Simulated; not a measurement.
# Which transitions make the dielectric constant of BaTe?

BaTe (space group Fm3̄m, No. 225), with a = 6.820 Å. The response was computed with PBE, for independent particles, on a mesh of 6 × 6 × 6 k-points, with Gaussian lines of 0.25 eV full width.

By the Kramers–Kronig relation, ε₂ at all energies fixes ε₁ at zero, which with the ions held still is ε∞.

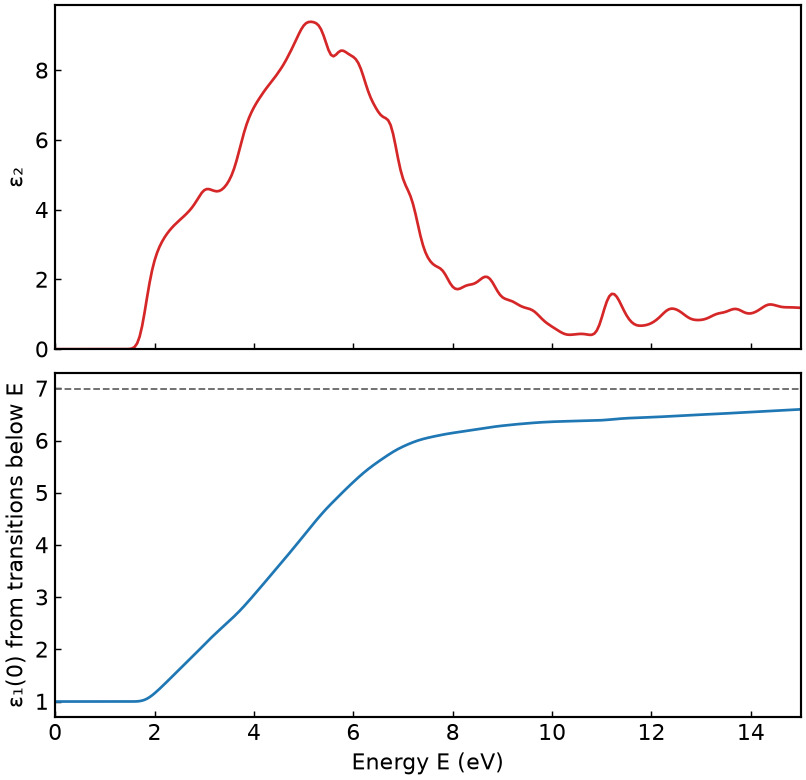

The lower curve adds up the transitions by ε₁(0) = 1 + (2/π) ∫ ε₂(E)/E dE, from zero to the energy on the axis. The dashed line marks where the run's own curve of ε₁ starts, 6.99. Half of what exceeds 1 is reached at 4.8 eV; transitions above 8 eV add 0.84. The integral ends at 6.60, so a small part comes from transitions beyond the plot. Weighted with E instead of 1/E, the same integral counts electrons: up to 15 eV it comes to 9.8 electrons for each BaTe.

Without local fields ε∞ as a rule comes out larger than with them. The attraction between electron and hole is left out; it would move strength to lower energies. PBE as a rule gives too small a gap, while the missing spin–orbit coupling, sizeable for Te, as a rule widens it.

Measured cost: 5.1 s on 4 threads of Arm Neoverse V2, shared host (SCF and optical response, PBE, BaTe, 2 atoms, k-mesh 6×6×6, cutoff 420 eV, dense mesh 6×6×6).
